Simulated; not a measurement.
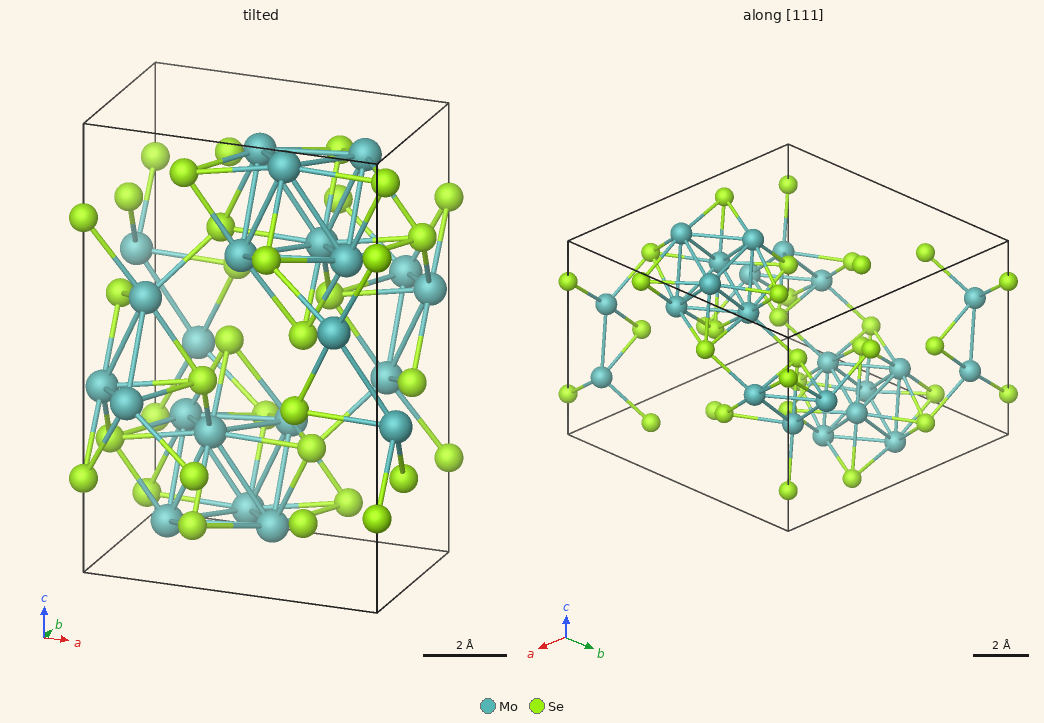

A ball-and-stick rendering, viewed slightly off an axis and along [111]. The wireframe shows the conventional unit cell. Cell: a = 9.416 Å, b = 9.416 Å, c = 11.059 Å, α = 90.00°, β = 90.00°, γ = 120.00°.

- Its composition is Mo3Se4.
- It belongs to space group R-3 (No. 148) and has a rhombohedral (trigonal R) lattice.
- It has 42 atoms to the cell (18 Mo, 24 Se).
- Counting contacts within bonding distance, the coordination numbers are Mo 9 and Se 3 to 4 (mean 3.8). Not all metal-metal contacts are counted.

The starting point was a structure as deposited in the Crystallography Open Database. The cell was then strained or its atoms displaced on purpose. The atoms were relaxed in a fixed cell with the program, DFT, PBE, plane-wave PAW, scalar-relativistic, frozen cores.

At this level of theory the cell isn't at rest (compressed, at 5 GPa), so its distances can differ from those at equilibrium, the more so the softer the solid.

Run time: the run behind this (14 atoms in its input) needed 46 s (wall time) on 4 threads of Intel Xeon Platinum 8488C (Sapphire Rapids), with a peak memory of 1.9 GiB. The host was shared with other jobs. The program was a development build.
